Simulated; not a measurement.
# Where the states of 1H-MoTe₂ monolayer lie

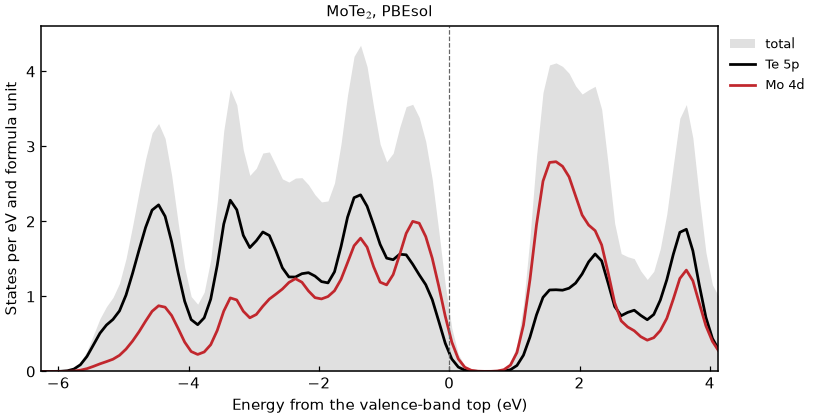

1H-MoTe₂ monolayer, a = 3.518 Å in the plane. Computed with PBEsol (a plane-wave cutoff of 420 eV and 12 × 12 × 1 k-points). The curves are smoothed (Gaussian, σ = 0.14 eV). Zero is the top of the valence band.

The uppermost 1 eV of the filled states is a mix of Mo 4d (55 %) and Te 5p (41 %). A gap of 1.1 eV follows; the lowest empty states (up to 1.5 eV above the edge) are mainly Mo 4d (60 %) with Te 5p (32 %). The tallest filled peak in the plot stands near −1.4 eV and is a mix of Te 5p (56 %) and Mo 4d (39 %).

PBEsol as a rule gives too small a gap. The run has no spin–orbit coupling, which matters for Te.

Cost of the run (SCF, states at listed k-points, fields at the nuclei and DOS, PBEsol, Te2Mo, 3 atoms, k-mesh 12×12×1, cutoff 420 eV): 10 s of wall time on 4 threads of Arm Neoverse V2, shared host.
